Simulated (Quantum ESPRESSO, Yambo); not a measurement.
Related calculations, starting from GaN (F-43m).

Symmetry: F-43m, No. 216, cubic system. Conventional cell: a = 4.507 Å, b = 4.507 Å, c = 4.507 Å, α = 90.00°, β = 90.00°, γ = 90.00°. Nearest to Ga lie 4 N at 1.95 Å. Nearest to N lie 4 Ga at 1.95 Å. Farther neighbours and most contacts between anions are not listed.

```xyz
2
Lattice="0.0000 2.2535 2.2535 2.2535 0.0000 2.2535 2.2535 2.2535 0.0000" Properties=species:S:1:pos:R:3 pbc="T T T"
Ga    0.0000    0.0000    0.0000
N     3.3803    3.3803    3.3803
```

The cell and positions are those that the Materials Project relaxed with its own functionals (PBE, PBE+U or r2SCAN), kept fixed. This is not the form that GaN usually takes at ambient conditions.

G0W0 on PBE (4×4×4 mesh, Godby-Needs plasmon pole) with the bands raised and the other setting held. Program: Yambo 5.3.0.

```
                             run  1000 / bands  G0W0 gap (eV)
283 bands, screening to 210.9 eV         3.534          2.600
206 bands, screening to 210.9 eV         4.854          2.584
 81 bands, screening to 210.9 eV         12.35          2.541
 46 bands, screening to 210.9 eV         21.74          2.520
 28 bands, screening to 210.9 eV         35.71          2.556
```

Q: Fit the values against 1000 / bands by a straight line and predict the withheld run, 138 bands, screening to 210.9 eV (1000 / bands = 7.246). How good is the prediction?

Least squares: the means are x = 15.64 and y = 2.560 eV; Σ(x − x̄)(y − ȳ) = -1.014 and Σ(x − x̄)² = 713.9, so the slope is -0.00142.

G0W0: 2.582 −0.00142 x eV, with an r.m.s. residual of 0.023 eV. It predicts 2.572 eV; the run gave 2.570 eV, a miss of −0.002 eV, 2 % of the range of the series. The miss is well under the scatter of the fit, which is partly luck.

With all rows in place the slope between neighbours lies between -0.01228 and +0.002557, so the series is no line and its intercept is not to be trusted.

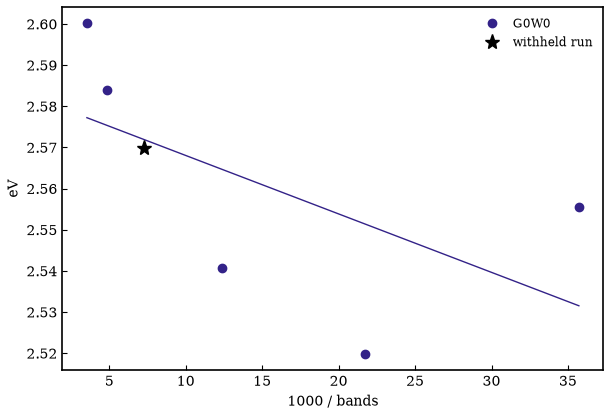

The fit and the withheld run.

Bands and cutoff are coupled, so one setting never gives the basis limit.

Limits: not at the basis limit; no spin-orbit coupling; coarse k mesh.

Measured cost of this study's runs, whether or not they are used above (PBE, GaN, 2 atoms, cutoff 104 Ry), all on 4 MPI ranks of Arm Neoverse V1, shared host:

| program | run | k-mesh | bands | wall time |
| --- | --- | --- | --- | --- |
| Quantum ESPRESSO's pw.x | SCF | 8×8×8 | – | 7.4 s |
| Quantum ESPRESSO's pw.x | states at fixed density | 4×4×4 | 283 | 19 s |

Each time is that of one step. Some steps read the files of earlier runs, which need not all be listed here.

[Paths, hosts, dates, memory and timing lines, banners, echoed tables and standing remarks are left out of the program output.]

[Logs are printed without paths, hosts, clocks, repeated set-up lines and the standing remarks that a program may print on its own settings, such as how far it seeks lower states.]

[Runs of the session that timed out or met a known fault of the program may be left out.]

[Hosts, paths, dates, database ids (printed as entryN), source tags and the programs' standing remarks are cut or masked in the printed files.]

[This study's Quantum ESPRESSO runs used version 7.5.]
